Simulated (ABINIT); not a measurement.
# Positron calculation, with input and output: Ti (part 1 of 2)

Ti (Im-3m, 1 atom in the cell), computed with Kohn-Sham DFT of a periodic cell, PBEsol, JTH PAW PBE v2.0, no spin polarisation (ABINIT 10.8.3).

The structure derives from an entry of the Crystallography Open Database.

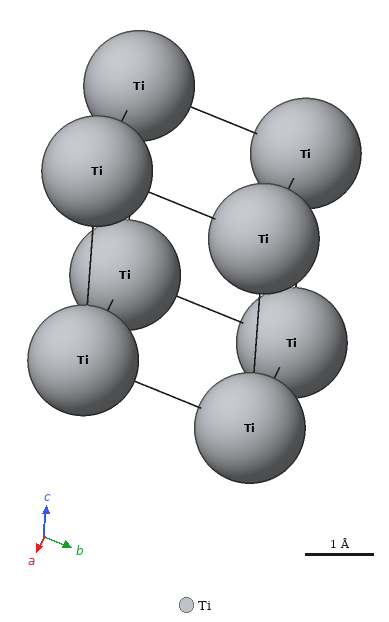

Fig. 1: The input geometry (spheres-only view of the cell of the calculation, seen at an oblique angle).

**The input**
```
# Datasets
ndtset 2

# Pseudopotentials
pp_dirpath "./"
pseudos "Ti.GGA_PBE-JTH.xml"

# Structure
acell 5.3711598245 5.3711598245 5.3711598245
rprim
    -0.5773502692     0.5773502692     0.5773502692
     0.5773502692    -0.5773502692     0.5773502692
     0.5773502692     0.5773502692    -0.5773502692
ntypat 1
znucl 22
natom 1
typat 1
xred
            0.0            0.0            0.0

# Plane-wave basis
ecut 13.0
pawecutdg 26.0

# Exchange and correlation
ixc -116133

# SCF cycle
nstep 80

# Output
iomode 3
prteig 0
prtebands 0
prtwf 0

# Dataset 1: electrons
kptopt1 1
ngkpt1 8 8 8
nshiftk1 1
shiftk1 0.0 0.0 0.0
nband1 10
occopt1 4
tsmear1 0.2 eV
tolvrs1 1.0e-10
prtden1 1

# Dataset 2: positron in the electrons' density
positron2 1
ixcpositron2 31
getden2 1
kptopt2 0
nkpt2 1
kpt2 0.0 0.0 0.0
nband2 1
occopt2 2
occ2 1.0
posocc2 1.0
toldfe2 1.0e-9
optforces2 0
optstress2 0
prtden2 0
```

Command:
```bash
abinit run.abi > log 2>&1
```

**Log**
```
.Version 10.8.3 of ABINIT
 DATASET    1 : space group Im -3 m (#229); Bravais cI (body-center cubic)
================================================================================
 Values of the parameters that define the memory need for DATASET  1.
     intxc =       0    ionmov =       0      iscf =      17    lmnmax =      18
     lnmax =       6     mgfft =      18  mpssoang =       3    mqgrid =    3001
     natom =       1  nloc_mem =       2    nspden =       1   nspinor =       1
    nsppol =       1      nsym =      48    n1xccc =       1    ntypat =       1
    occopt =       4   xclevel =       2
       mpw =         277          nfft =        5832          nkpt =          29
 PAW method is used; the additional fine FFT grid is defined by:
   mgfftf=        27    nfftf =     19683
================================================================================
================================================================================

 DATASET    2 : space group Im -3 m (#229); Bravais cI (body-center cubic)
================================================================================
 Values of the parameters that define the memory need for DATASET  2.
     intxc =       0    ionmov =       0      iscf =      17    lmnmax =      18
     lnmax =       6     mgfft =      18  mpssoang =       3    mqgrid =    3001
     natom =       1  nloc_mem =       2    nspden =       1   nspinor =       1
    nsppol =       1      nsym =      48    n1xccc =       1    ntypat =       1
    occopt =       2   xclevel =       2
       mpw =         125          nfft =        5832          nkpt =           1
 PAW method is used; the additional fine FFT grid is defined by:
   mgfftf=        27    nfftf =     19683
================================================================================
================================================================================

--------------------------------------------------------------------------------
------------- Echo of variables that govern the present computation ------------
--------------------------------------------------------------------------------
 -outvars: echo values of preprocessed input variables --------
            acell      5.3711598245E+00  5.3711598245E+00  5.3711598245E+00 Bohr
              amu      4.78800000E+01
             ecut      1.30000000E+01 Hartree
           getden1          0
           getden2          1
              ixc     -116133
      ixcpositron1          1
      ixcpositron2         31
           jdtset        1    2
           kptopt1          1
           kptopt2          0
         kptrlatt        8    0    0      0    8    0      0    0    8
          kptrlen1     4.29692786E+01
          kptrlen2     3.00000000E+01
            natom           1
            nband1         10
            nband2          1
           ndtset           2
            ngfft          18      18      18
          ngfftdg          27      27      27
             nkpt1         29
             nkpt2          1
            nstep          80
             nsym          48
           ntypat           1
           occopt1          4
           occopt2          2
        optforces1          2
        optforces2          0
        optstress1          1
        optstress2          0
        pawecutdg      2.60000000E+01 Hartree
         positron1          0
         positron2          1
           prtden1          1
           prtden2          0
        prtebands           0
           prteig           0
            prtwf           0
            rprim     -5.7735026920E-01  5.7735026920E-01  5.7735026920E-01
                       5.7735026920E-01 -5.7735026920E-01  5.7735026920E-01
                       5.7735026920E-01  5.7735026920E-01 -5.7735026920E-01
           shiftk1     0.00000000E+00  0.00000000E+00  0.00000000E+00
           shiftk2     5.00000000E-01  5.00000000E-01  5.00000000E-01
          spgroup         229
           toldfe1     0.00000000E+00 Hartree
           toldfe2     1.00000000E-09 Hartree
           tolvrs1     1.00000000E-10
           tolvrs2     0.00000000E+00
           tsmear1     7.34986444E-03 Hartree
           tsmear2     1.00000000E-02 Hartree
            typat      1
           useylm           1
            znucl       22.00000

================================================================================

 chkinp: Checking input parameters for consistency, jdtset=   1.

 chkinp: Checking input parameters for consistency, jdtset=   2.

================================================================================
== DATASET  1 ==================================================================

--- !DatasetInfo
iteration_state: {dtset: 1, }
dimensions: {natom: 1, nkpt: 29, mband: 10, nsppol: 1, nspinor: 1, nspden: 1, mpw: 277, }
cutoff_energies: {ecut:  13.0, pawecutdg:  26.0, }
electrons: {nelect:   1.20000000E+01, charge:   0.00000000E+00, occopt:   4.00000000E+00, tsmear:   7.34986444E-03, }
meta: {optdriver: 0, ionmov: 0, optcell: 0, iscf: 17, paral_kgb: 0, }
...

 Real(R)+Recip(G) space primitive vectors, cartesian coordinates (Bohr,Bohr^-1):
 R(1)= -3.1010406  3.1010406  3.1010406  G(1)=  0.0000000  0.1612362  0.1612362
 R(2)=  3.1010406 -3.1010406  3.1010406  G(2)=  0.1612362  0.0000000  0.1612362
 R(3)=  3.1010406  3.1010406 -3.1010406  G(3)=  0.1612362  0.1612362  0.0000000
 Unit cell volume ucvol=  1.1928404E+02 bohr^3
 Angles (23,13,12)=  1.09471221E+02  1.09471221E+02  1.09471221E+02 degrees

 Coarse grid specifications (used for wave-functions):

 getcut: wavevector=  0.0000  0.0000  0.0000  ngfft=  18  18  18
         ecut(hartree)=     13.000   => boxcut(ratio)=   2.06475

 Fine grid specifications (used for densities):

 getcut: wavevector=  0.0000  0.0000  0.0000  ngfft=  27  27  27
         ecut(hartree)=     26.000   => boxcut(ratio)=   2.11201

--- Pseudopotential description ------------------------------------------------
- pspini: atom type   1  psp file is ./Ti.GGA_PBE-JTH.xml
 Pseudopotential format is: paw10
 basis_size (lnmax)=  6 (lmn_size= 18), orbitals=   0   0   1   1   2   2
 Spheres core radius: rc_sph= 2.30802695
 Shapefunction is BESSEL type: shapef(r,l)=aa(1,l)*jl(q(1,l)*r)+aa(2,l)*jl(q(2,l)*r)
 Radius for shape functions =  2.01037111
 Compensation charge density is not taken into account in XC energy/potential

   3.05946380E+02                                ecore*ucvol(ha*bohr**3)
--------------------------------------------------------------------------------

================================================================================

--- !BeginCycle
iteration_state: {dtset: 1, }
solver: {iscf: 17, nstep: 80, nline: 4, wfoptalg: 10, }
tolerances: {tolvrs: 1.00E-10, }
...

     iter   Etot(hartree)      deltaE(h)  residm     nres2
 ETOT  1  -57.805485721058    -5.781E+01 7.929E+00 4.581E+00
 ETOT  2  -58.591092655892    -7.856E-01 2.157E-01 7.177E-01
 ETOT  3  -58.588502650491     2.590E-03 1.735E-02 1.582E-01
 ETOT  4  -58.588061642687     4.410E-04 1.740E-03 3.657E-03
 ETOT  5  -58.588101839617    -4.020E-05 9.451E-04 1.124E-04
 ETOT  6  -58.588101773041     6.658E-08 8.679E-05 6.174E-06
 ETOT  7  -58.588101824460    -5.142E-08 1.448E-05 4.092E-07
 ETOT  8  -58.588101824187     2.729E-10 8.553E-06 2.579E-08
 ETOT  9  -58.588101824422    -2.354E-10 3.351E-06 1.714E-09
 ETOT 10  -58.588101824415     7.894E-12 8.676E-07 6.197E-11

 At SCF step   10       nres2   =  6.20E-11 < tolvrs=  1.00E-10 =>converged.

 Cartesian components of stress tensor (hartree/bohr^3)
  sigma(1 1)=  2.29608318E-04  sigma(3 2)=  0.00000000E+00
  sigma(2 2)=  2.29608318E-04  sigma(3 1)=  0.00000000E+00
  sigma(3 3)=  2.29608318E-04  sigma(2 1)=  0.00000000E+00

--- !ResultsGS
iteration_state: {dtset: 1, }
comment   : Summary of ground state results
lattice_vectors:
- [ -3.1010406,   3.1010406,   3.1010406, ]
- [  3.1010406,  -3.1010406,   3.1010406, ]
- [  3.1010406,   3.1010406,  -3.1010406, ]
lattice_lengths: [   5.37116,    5.37116,    5.37116, ]
lattice_angles: [109.471, 109.471, 109.471, ] # degrees, (23, 13, 12)
lattice_volume:   1.1928404E+02
convergence: {deltae:  7.894E-12, res2:  6.197E-11, residm:  8.676E-07, diffor: null, }
etotal    :  -5.85881018E+01
entropy   :   0.00000000E+00
fermie    :   2.63078905E-01
cartesian_stress_tensor: # hartree/bohr^3
- [  2.29608318E-04,   0.00000000E+00,   0.00000000E+00, ]
- [  0.00000000E+00,   2.29608318E-04,   0.00000000E+00, ]
- [  0.00000000E+00,   0.00000000E+00,   2.29608318E-04, ]
pressure_GPa:  -6.7553E+00
xred      :
- [  0.0000E+00,   0.0000E+00,   0.0000E+00, Ti]
cartesian_forces: # hartree/bohr
- [ -0.00000000E+00,  -0.00000000E+00,  -0.00000000E+00, ]
force_length_stats: {min:   0.00000000E+00, max:   0.00000000E+00, mean:   0.00000000E+00, }
...

 Integrated electronic density in atomic spheres:
 ------------------------------------------------
 Atom  Sphere_radius  Integrated_density
    1        2.30803         10.14695779

================================================================================

 ----iterations are completed or convergence reached----

 Mean square residual over all n,k,spin=   41.315E-10; max=  86.759E-08
 reduced coordinates (array xred) for    1 atoms
       0.000000000000      0.000000000000      0.000000000000
 rms dE/dt=  0.0000E+00; max dE/dt=  0.0000E+00; dE/dt below (all hartree)
    1       0.000000000000      0.000000000000      0.000000000000

 cartesian coordinates (angstrom) at end:
    1      0.00000000000000     0.00000000000000     0.00000000000000

 cartesian forces (hartree/bohr) at end:
    1     -0.00000000000000    -0.00000000000000    -0.00000000000000
 frms,max,avg= 0.0000000E+00 0.0000000E+00   0.000E+00  0.000E+00  0.000E+00 h/b
```
